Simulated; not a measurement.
# Magnetic order in a calculation of KFeO₂

KFeO₂ (space group C2/m, No. 12). Collinear spins, PBEsol. Red arrows stand for moments up, blue ones for moments down; the arrows' direction in space is only a way to draw them. Other atoms are drawn small. Thin lines mark a cell that repeats in the calculation.

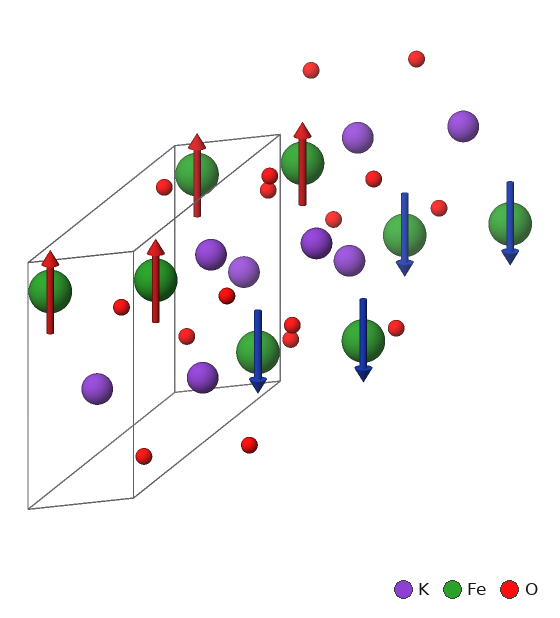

The Fe atoms carry 3.39 μB each, as the program attributes them to the atoms. Weaker moments, up to 0.32 μB on O, have no arrow. Counted once each, as many moments point up as down, so the order is antiferromagnetic; the picture shows some atoms more than once. Seen from any one Fe atom, the one Fe at 2.67 Å is antiparallel; both Fe at 3.17 Å are parallel; both Fe at 4.15 Å are antiparallel. Without a Hubbard U, PBEsol tends to make the moments of such a compound too small and may leave it a metal where the real one insulates. Whether this order is the lowest in energy takes runs of other orders to tell.

The run (SCF, PBEsol, spin-polarised, KFeO2, 8 atoms, k-mesh 10×10×6, cutoff 420 eV) took 70 s on 4 threads of Arm Neoverse V2, shared host.
